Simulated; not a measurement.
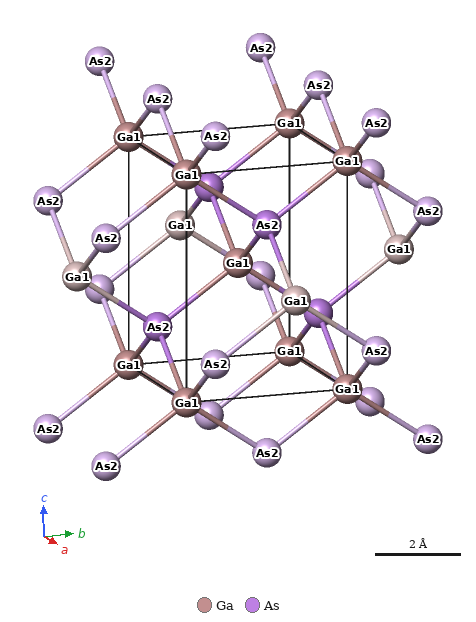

The structure as given in the input (ball-and-stick view of the cell 2 times as large as that of the calculation, set on its symmetry axes, seen slightly off an axis; neighbours outside the cell are drawn fainter; atoms are numbered from 1 in the order of the input). An atom can appear more than once, as a periodic image.

# Geometry relaxation of GaAs

GaAs (2 atoms in the cell), computed with DFT PBEsol, scalar-relativistic, plane waves, PAW, no spin polarisation.

The structure derives from an entry of the Crystallography Open Database. It belongs to a series of runs on one base structure; here: film's bulk on the substrate's plane, third vector and atoms relaxed. Figures and captions count atoms from 1; the log counts them from 0 in places.

**Input**
```yaml
crystal:
  lattice:
    - [4.0583734769, 0.0, 0.0]
    - [0.0, 4.0583734769, 0.0]
    - [-2.0291867384, -2.0291867384, 2.7812146795]
  atoms:
    - { symbol: Ga, position: [0.0, 0.0, 0.0] }
    - { symbol: As, position: [0.25, 0.75, 0.5] }
basis:
  ecutwfc: 420
kpoints:
  mp_grid: { grid: [9, 9, 12] }
hamiltonian:
  xc: pbesol
scf:
  occupations: { method: gaussian, width: 0.02 }
output:
  forces: true
  stress: true
  eigenvalues: true
relax:
  adjacent_minimum: "off"
  f_tol: 0.01
  max_steps: 50
  cell: { fix: [a, b, gamma], stress_tol: 0.1 }
```

Launch command:
```bash
dft run input.yaml --threads 4 --pin off --max-ram 10240MiB --backend cpu --events-out ev --progress --plain --runs-dir out
```

**Log**
```
Warning: crystal.symmetry: narrowed to the stabiliser of the k-point mesh — unitary ops 8 → 2; excluded 6 operations that carry a point of the 9×9×12 mesh (shift [0, 0, 0]) off the mesh (the run samples exactly the mesh kpoints.mp_grid names, as under crystal.symmetry.detect: false, and its converged state has the mesh's symmetry, not the crystal's; ε∞, the Born charges and the force constants of a linear response (`dielectric:` by the response, `phonons.method: dfpt`) are averaged over those of the crystal's operations that the state keeps within a tolerance, where `mesh_tensors`, `unaveraged_element` or `gamma_mean_max_change_ev_ang2` stands beside them; a row that `dielectric.field_direction` solves alone is averaged likewise, with nothing beside; a Γ-centred mesh of equal divisions is mapped onto itself by every operation and keeps the whole group, as does a half-shifted one under kpoints.further_shifts: images)
Engine: dft, x86_64-unknown-linux-gnu
Pseudopotentials: kind: paw
Pseudopotential: Ga, paw, valence charge 13, recommended cutoff 420 eV (normal), Ga.paw
Pseudopotential: As, paw, valence charge 15, recommended cutoff 420 eV (normal), As.paw
Functional definition: PBEsol
  exchange = pbesol_x
  correlation = pbesol_c
Crystal: 2 atoms, lattice volume = 45.808 Å³
Basis set: ecut = 420 eV, 925 PW (Γ), exchange–correlation on 60×60×54 points (8 copies of the dense FFT grid, shifted against one another)
Bands: 18, of which v1, the nominal top of the filled ones, is band 14 counted from 1 (13 counted from 0)
Symmetry: 2 space group operations
k-points: 275 of 972 (time reversal used)
Non-local potential: Ga, projectors of the file, l = 0: 2, l = 1: 2, l = 2: 3, l = 3: 1
Non-local potential: As, projectors of the file, l = 0: 2, l = 1: 2, l = 2: 3, l = 3: 1
PAW form: soft (Blöchl's): semilocal exchange-correlation on the pseudo side does not see the compensation charge
PAW frozen core: Ga, regenerated for the run's functional, and the local potential with it (the file was generated under x = pbe(κ = 0.804, μ = 0.2195149727645171), c = pbe(β = 0.06672455060314922))
PAW frozen core: As, regenerated for the run's functional, and the local potential with it (the file was generated under x = pbe(κ = 0.804, μ = 0.2195149727645171), c = pbe(β = 0.06672455060314922))
PAW one-centre angular grid: Ga, 590 points (default); XC on 64 Gauss nodes
PAW one-centre angular grid: As, 590 points (default); XC on 64 Gauss nodes
Initial density: superposition of atomic densities (neutral atoms: chi_scale 0, normalization atom), corrected by the library's trained network
Initial wavefunctions: pseudopotential atomic-orbital guess
Functional: x = pbesol(κ = 0.804, μ = 0.12345679012345678), c = pbesol(β = 0.046)
SCF iter   1: F=—  HF=-8556.855753 eV  |F-HF|=—  |Δ(HF+E_count)|=         —  Δρ=3.37e-3  dr2=8.34e-3  ethr=1.77e-3  ⟨swp⟩=6.0  Hψ=23116  notcnv=0
preconditioner: auto → none  [insulator: Δε(μ)=0.207 eV  Ē_g=15.331 eV  σ=0.020 eV  W_gap=1.00  n_scr=14 (ndim 8)  ℏωp=23.3 eV  f_vac=0.093  D(μ)=0.00/eV (n_scr^D=0)  ε∞_Penn≈3.3]
SCF iter   2: F=—  HF=-8556.852667 eV  |F-HF|=—  |Δ(HF+E_count)|=   3.09e-3  Δρ=1.17e-3  dr2=5.89e-4  ethr=2.98e-5  ⟨swp⟩=2.1  Hψ=9469  notcnv=0
SCF iter   3: F=—  HF=-8556.852707 eV  |F-HF|=—  |Δ(HF+E_count)|=   3.94e-5  Δρ=4.40e-4  dr2=9.24e-5  ethr=2.10e-6  ⟨swp⟩=2.0  Hψ=8302  notcnv=0
SCF iter   4: F=—  HF=-8556.852708 eV  |F-HF|=—  |Δ(HF+E_count)|=   1.80e-6  Δρ=2.12e-4  dr2=1.28e-5  ethr=3.30e-7  ⟨swp⟩=2.0  Hψ=7425  notcnv=0
SCF iter   5: F=—  HF=-8556.852714 eV  |F-HF|=—  |Δ(HF+E_count)|=   5.84e-6  Δρ=3.71e-5  dr2=3.57e-7  ethr=4.56e-8  ⟨swp⟩=2.0  Hψ=7425  notcnv=0
SCF iter   6: F=-8556.852715 eV  HF=-8556.852715 eV  |F-HF|=2.80e-10  |Δ(HF+E_count)|=   3.45e-7  Δρ=3.35e-6  dr2=3.54e-9  ethr=3.57e-10  ⟨swp⟩=5.0  Hψ=20277  notcnv=0
SCF 1 converged in 6 iterations: F = -8556.852715 eV  dr2 = 3.54e-9
  greatest PAW one-centre occupation: 0.999 electrons in one spin orbital (limit 2), on the As atom at site 1 (counted from 0), in its partial waves of l = 2
relax step   1: F+E_penalty+E_count = -8556.85271457 eV  Δ(F+E_penalty+E_count) = +0.000e0 eV  max|allowed force component| = 5.438e-5 eV/Å  Δτ_max = 0.0000 Å  P = -0.754 GPa  Ω = 45.808 Å³  fix = [a, b, gamma]  reactions: a -1.338, b -1.338 GPa; gamma +0.000 GPa/rad  (6 SCF iters, dr2 threshold 1.00e-7 eV, accepted)
Crystal: 2 atoms, lattice volume = 45.968 Å³
Initial density: handed on by an earlier stage of this run
Initial wavefunctions: those handed on with the density
iter 1 solved again at ethr=6.19e-8 eV; its pass at ethr=3.10e-3 eV (dr2=1.73e-5 eV) is discarded
SCF iter   1: F=—  HF=-8556.852925 eV  |F-HF|=—  |Δ(HF+E_count)|=         —  Δρ=1.85e-4  dr2=1.51e-5  ethr=6.19e-8  ⟨swp⟩=3.0  Hψ=29665  notcnv=0
preconditioner: auto → none  [insulator: Δε(μ)=0.208 eV  Ē_g=15.335 eV  σ=0.020 eV  W_gap=1.00  n_scr=14 (ndim 8)  ℏωp=23.2 eV  f_vac=0.076  D(μ)=0.00/eV (n_scr^D=0)  ε∞_Penn≈3.3]
SCF iter   2: F=—  HF=-8556.852924 eV  |F-HF|=—  |Δ(HF+E_count)|=   9.89e-7  Δρ=8.82e-5  dr2=2.78e-6  ethr=5.40e-8  ⟨swp⟩=1.0  Hψ=4957  notcnv=0
SCF iter   3: F=-8556.852924 eV  HF=-8556.852924 eV  |F-HF|=1.52e-7  |Δ(HF+E_count)|=   3.78e-7  Δρ=1.52e-5  dr2=1.30e-7  ethr=7.14e-10  ⟨swp⟩=3.0  Hψ=20431  notcnv=0
SCF 2 converged in 3 iterations: F = -8556.852924 eV  dr2 = 1.30e-7
relax step   2: F+E_penalty+E_count = -8556.85292394 eV  Δ(F+E_penalty+E_count) = -2.094e-4 eV  max|allowed force component| = 2.284e-5 eV/Å  Δτ_max = 0.0000 Å  P = -0.979 GPa  Ω = 45.968 Å³  energy of the carried Pulay correction = -2.965e-5 eV  fix = [a, b, gamma]  reactions: a -1.500, b -1.500 GPa; gamma +0.000 GPa/rad  (3 SCF iters, dr2 threshold 2.00e-7 eV, accepted)
Initial wavefunctions: pseudopotential atomic-orbital guess (no wavefunctions were taken with the density)
iter 1 solved again at ethr=2.84e-7 eV; its pass at ethr=3.10e-3 eV (dr2=7.94e-5 eV) is discarded
SCF iter   1: F=—  HF=-8556.852835 eV  |F-HF|=—  |Δ(HF+E_count)|=         —  Δρ=1.75e-4  dr2=3.93e-7  ethr=2.84e-7  ⟨swp⟩=3.0  Hψ=34935  notcnv=0
preconditioner: auto → none  [insulator: Δε(μ)=0.209 eV  Ē_g=15.336 eV  σ=0.020 eV  W_gap=1.00  n_scr=14 (ndim 8)  ℏωp=23.2 eV  f_vac=0.076  D(μ)=0.00/eV (n_scr^D=0)  ε∞_Penn≈3.3]
SCF iter   2: F=—  HF=-8556.852925 eV  |F-HF|=—  |Δ(HF+E_count)|=   9.02e-5  Δρ=8.76e-5  dr2=8.54e-8  ethr=1.40e-9  ⟨swp⟩=2.0  Hψ=8800  notcnv=0
SCF iter   3: F=—  HF=-8556.852952 eV  |F-HF|=—  |Δ(HF+E_count)|=   2.73e-5  Δρ=2.64e-5  dr2=1.03e-8  ethr=3.05e-10  ⟨swp⟩=2.0  Hψ=5550  notcnv=0
SCF iter   4: F=—  HF=-8556.852955 eV  |F-HF|=—  |Δ(HF+E_count)|=   2.71e-6  Δρ=5.39e-7  dr2=1.13e-10  ethr=3.70e-11  ⟨swp⟩=2.0  Hψ=8790  notcnv=0
SCF iter   5: F=-8556.852955 eV  HF=-8556.852955 eV  |F-HF|=7.28e-11  |Δ(HF+E_count)|=  2.16e-10  Δρ=2.64e-7  dr2=1.59e-11  ethr=1.00e-12  ⟨swp⟩=4.0  Hψ=17591  notcnv=0
SCF 3 converged in 5 iterations: F = -8556.852955 eV  dr2 = 1.59e-11
relax step   3: F+E_penalty+E_count = -8556.85295474 eV  Δ(F+E_penalty+E_count) = -3.080e-5 eV  max|allowed force component| = 2.305e-5 eV/Å  Δτ_max = 0.0000 Å  P = -0.979 GPa  Ω = 45.968 Å³  fix = [a, b, gamma]  reactions: a -1.500, b -1.500 GPa; gamma +0.000 GPa/rad  stress off target by 6.34e-2 GPa on what of the cell is left free  SCF on the basis re-selected at this cell (its energy is not comparable with the rows above)  (5 SCF iters)
```

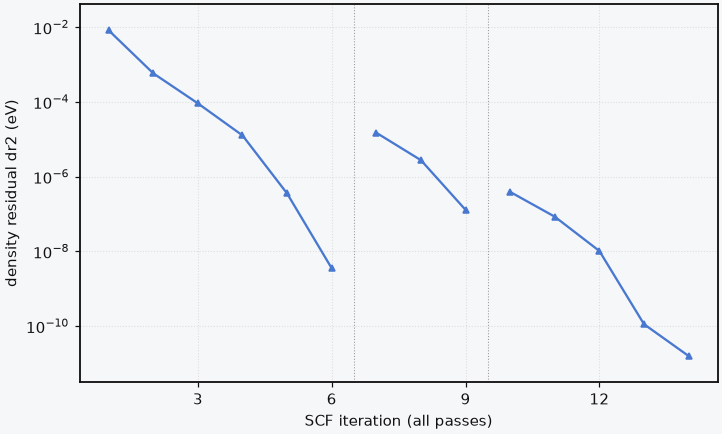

Convergence of the self-consistent field: density residual dr2 against the SCF iteration. The dotted lines part the SCF passes of the relaxation: geometry steps, rejected trials and re-solves on a re-selected basis. The passes take 6, 3 and 5 iterations.

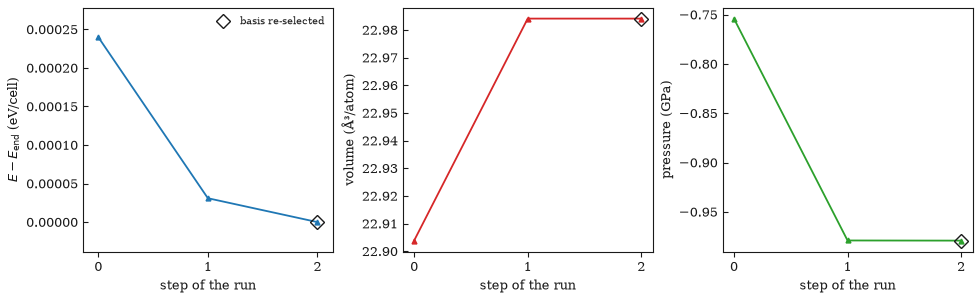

Progress of the relaxation, step by step (the first geometry is step 0 here and step 1 in the log). No atom moves by more than 0.005 Å relative to the cell. Over 1 geometry step the energy falls by 0.2 meV per cell of the calculation. The pressure goes from −0.75 to −0.98 GPa. A last SCF at the same geometry on a re-selected plane-wave basis shifts the energy by next to nothing (0.0 meV per cell of the calculation).

```
basis re-selected at this cell: Δ(F+E_penalty+E_count) = -3.080e-5 eV, ΔP = -0.000 GPa vs the last step (what re-selecting the basis moved, of the pressure what is left beyond the Pulay correction that the steps carried, after the strain that the cell walked since its last selection, with what the two solves' SCF thresholds leave and, on support functions, any second-order correction that the steps lacked; it is no measure of the basis error at this ecutwfc). This SCF's stress stands 6.34e-2 GPa from its target on what of the cell is left free (relax.cell.stress_tol is 1.00e-1 GPa) and its largest allowed force component is 2.31e-5 eV/Å (relax.f_tol is 1.00e-2 eV/Å): within both
SCF converged after 5 iterations
Free energy (F): -8556.852955 eV
Harris-Foulkes:  -8556.852955 eV  (|F-HF|=7.28e-11)
Internal energy: -8556.852955 eV  (E = F + TS)
E sigma→0 (E₀):  -8556.852955 eV
Fermi energy:    8.020915 eV
--- Per-component energies (eV) ---
  E_band       = -321.827938
  E_kinetic    = 218.937554
  E_local      = -3943.366193  (includes V_loc(G=0)·N_el)
  E_nonlocal   = -242.299540
  E_hartree    = 1981.334582
  E_xc         = -147.000488
  E_vxc        = -137.111651  (∫ρ·V_xc dr)
  E_paw        = -3742.776157  (= ΣΔE_a)
  E_vpaw       = -180.657014  (= ΣTr[D̂ρ^β])
  E_aug_tail   = -0.000122  (compensation charges beyond the density's cutoff)
  E_ewald      = -2683.511997
  E_core_change = 1.829407  (= ΣΔE_core)
  E_smearing   = -0.000000  (= −TS)
  E_closure    = -0.000000  (closes the sum)
  Σ components = -8556.852955   (vs F -8556.852955, Δ=0.00e0)
--- Forces (eV/Å), atoms counted from 1 ---
  atom   1  Ga    -0.00002305     0.00002305     0.00000000
  atom   2  As     0.00002305    -0.00002305    -0.00000000
  max |Σ_I F_I| component: 3.91e-9 eV/Å
--- Stress (GPa, compression-positive) ---
       -1.500393      -0.000057       0.000128
       -0.000057      -1.500393       0.000128
        0.000128       0.000128       0.063392
  P = ⅓ Tr σ = -0.9791 GPa (-9.791 kbar)
--- Band table (eV; the first three rows and the last of 275) ---
  k-point 0: bands = ["-27.3359", "-27.3336", "-27.3336", "-27.3264", "-27.3236", "-6.9391", "-6.9391", "-6.9324", "-6.8642", "-6.8597", "-4.8111", "7.7659", "7.7659", "7.9165", "8.1254", "11.4687", "11.5419", "11.5419"]
  k-point 1: bands = ["-27.3359", "-27.3335", "-27.3334", "-27.3263", "-27.3237", "-6.9423", "-6.9360", "-6.9360", "-6.8657", "-6.8588", "-4.7009", "6.5532", "7.4341", "7.4341", "9.4571", "11.0875", "11.9977", "11.9977"]
  k-point 2: bands = ["-27.3361", "-27.3331", "-27.3331", "-27.3261", "-27.3238", "-6.9667", "-6.9276", "-6.9276", "-6.8700", "-6.8564", "-4.3799", "5.1421", "6.7512", "6.7512", "10.1454", "10.8483", "13.0480", "13.0480"]
  k-point 274: bands = ["-27.3345", "-27.3342", "-27.3318", "-27.3265", "-27.3231", "-7.0420", "-6.8917", "-6.8905", "-6.8824", "-6.8523", "-2.4008", "1.0287", "5.1234", "5.1584", "9.4984", "9.7305", "17.0965", "17.2214"]
--- Relaxed structure (2 steps of the walk, 2 accepted, 1 SCFs on fresh bases) ---
  F+E_penalty+E_count = -8556.85295474 eV   max|allowed force component| = 2.305e-5 eV/Å   (the final SCF, on the basis selected at the relaxed cell)
  cell:  # Å, volume = 45.9682 Å³
    - [4.0583734768146185, -8.538234437395453e-11, -2.632539305298468e-5]
    - [-8.538234437395453e-11, 4.0583734768146185, -2.6325393052985514e-5]
    - [-2.0292047791799215, -2.0292047791799215, 2.790986024098534]
  atoms:
    - { symbol: Ga, position: [2.2763568290204265e-6, -2.2763568290204253e-6, 7.275144660679363e-22] }
    - { symbol: As, position: [0.2499977236431711, 0.7500022763568291, 0.5] }
```

**Trajectory as extended XYZ (Å, eV, eV/Å), 3 frames, from step=1 to step=3**
```
2
Lattice="4.0584 0.0000 0.0000 0.0000 4.0584 0.0000 -2.0292 -2.0292 2.7812" Properties=species:S:1:pos:R:3:forces:R:3 step=1 energy=-8556.85272 pressure_GPa=-0.75
Ga    0.0000    0.0000    0.0000    0.0001  -0.0001   0.0000
As    0.0000    2.0292    1.3906   -0.0001   0.0001   0.0000
2
Lattice="4.0584 0.0000 -0.0000 0.0000 4.0584 -0.0000 -2.0292 -2.0292 2.7910" Properties=species:S:1:pos:R:3:forces:R:3 step=2 energy=-8556.85292 pressure_GPa=-0.98
Ga    0.0000    0.0000    0.0000    0.0000   0.0000   0.0000
As    0.0000    2.0292    1.3955    0.0000   0.0000   0.0000
2
Lattice="4.0584 0.0000 -0.0000 0.0000 4.0584 -0.0000 -2.0292 -2.0292 2.7910" Properties=species:S:1:pos:R:3:forces:R:3 step=3 energy=-8556.85296 pressure_GPa=-0.98
Ga    0.0000    0.0000    0.0000    0.0000   0.0000   0.0000
As    0.0000    2.0292    1.3955    0.0000   0.0000   0.0000
```

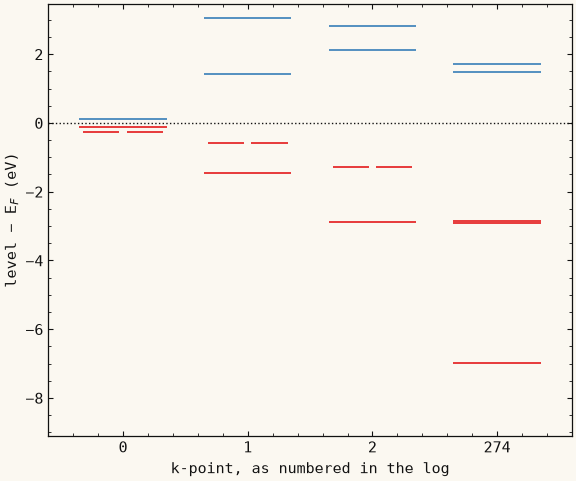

Kohn–Sham levels near the Fermi level (dotted) at the few k-points that the log prints; levels within 0.02 eV of each other stand side by side. Among these points the highest filled and lowest empty levels are 0.21 eV apart, which is the gap on the mesh.

**Summary**

| quantity | value |
| --- | --- |
| outcome | converged |
| space group (tolerance 0.01 Å) | I-4m2 (119) |
| electrons treated | 28 |
| free energy | −8556.8530 eV |
| Fermi energy | 8.021 eV |
| gap on the k-point mesh | 0.21 eV |
| pressure | −0.98 GPa |
| final volume | 45.97 Å³ |
| largest force (length of the vector) at the end | under 0.001 eV/Å |
| final cell | a = 4.058 Å, b = 4.058 Å, c = 4.003 Å, α = 120.46°, β = 120.46°, γ = 90.00° |
| hardware | 4 threads of AMD EPYC 7571, 32 GiB of memory available, shared host |
| wall time | 41 s (CPU time 2.6 min) |
| peak memory | 0.64 GiB |

Warnings of the run: the k-point mesh lowers the symmetry that the run can use.
